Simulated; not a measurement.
# The band structure of AlP

AlP in the hexagonal space group P6₃mc, with a = 3.835 Å and c = 6.299 Å. The plot shows bands calculated with the LDA functional (a plane-wave cutoff of 420 eV and 9 × 9 × 4 k-points). Dots are the computed points. Zero is the top of the valence band.

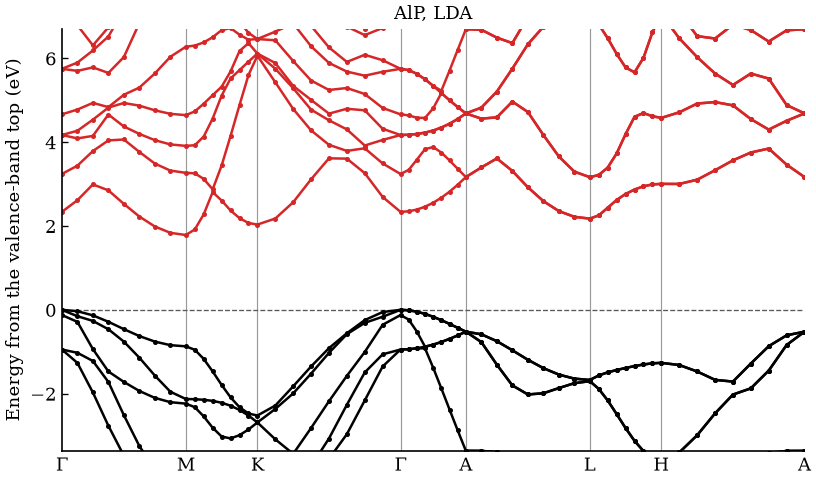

Along this path the valence-band top lies at Γ and the conduction-band bottom at M. That makes an indirect gap of 1.79 eV. Vertical transitions start at 2.34 eV, at Γ. LDA as a rule gives too small a gap, so the measured one is probably larger. AlP normally takes another structure (F4̄3m).

What the underlying runs cost (LDA, AlP, 4 atoms, k-mesh 9×9×4, cutoff 420 eV), all on 2 threads of Intel Xeon Platinum 8375C at 2.90GHz (Ice Lake), shared host:

| run | dense mesh | wall time |
| --- | --- | --- |
| cell relaxation | – | 5.1 s |
| SCF, dense-mesh levels and bands, from a saved state | 18×18×10 | 11 s |
